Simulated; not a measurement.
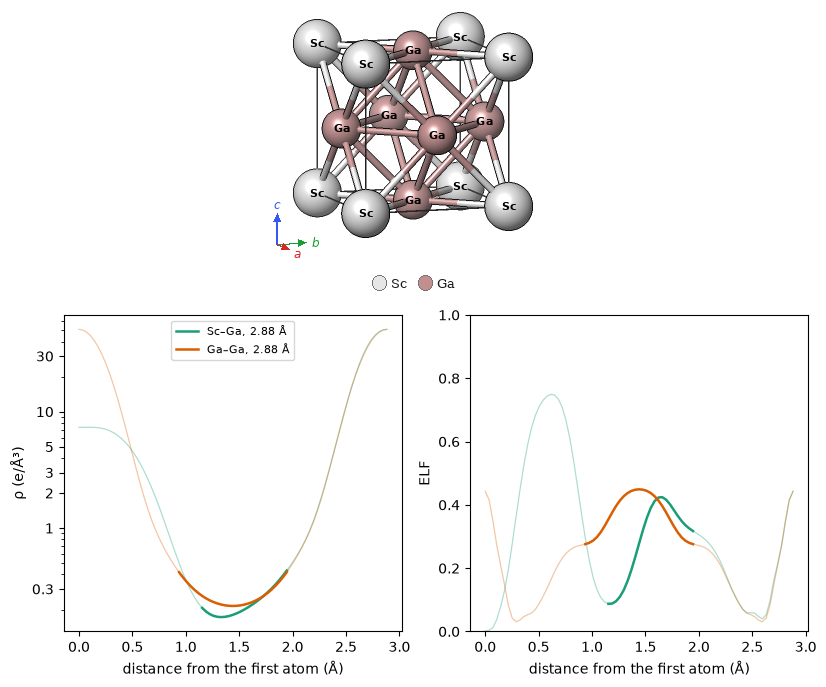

Figure 1: ScGa3. Valence pseudo-density and electron localisation function along straight lines between neighbouring atoms. Thin, pale parts lie inside the atomic spheres. The structure is drawn too.

Space group Pm-3m.

Level of theory: DFT r2SCAN, scalar-relativistic, plane waves, PAW.

The density is the valence pseudo-density of a PAW calculation; it isn't the true density close to the nuclei.

Question: Compare the contacts.

Answer: Sc–Ga (2.88 Å): ρ at the midpoint is about 0.18 e/Å³; the ELF is about 0.30 at the midpoint: no localised pair shows between them.
Ga–Ga (2.88 Å): the density is about 0.21 e/Å³ at the midpoint; the ELF is about 0.45 at the midpoint.

Cost: the r2SCAN single point behind this (4 atoms in its input) took 16 s on 2 threads of AMD EPYC 9R14 (Zen 4), with a peak memory of 0.63 GiB. The host was shared, so the time is rough. The program was a development build.
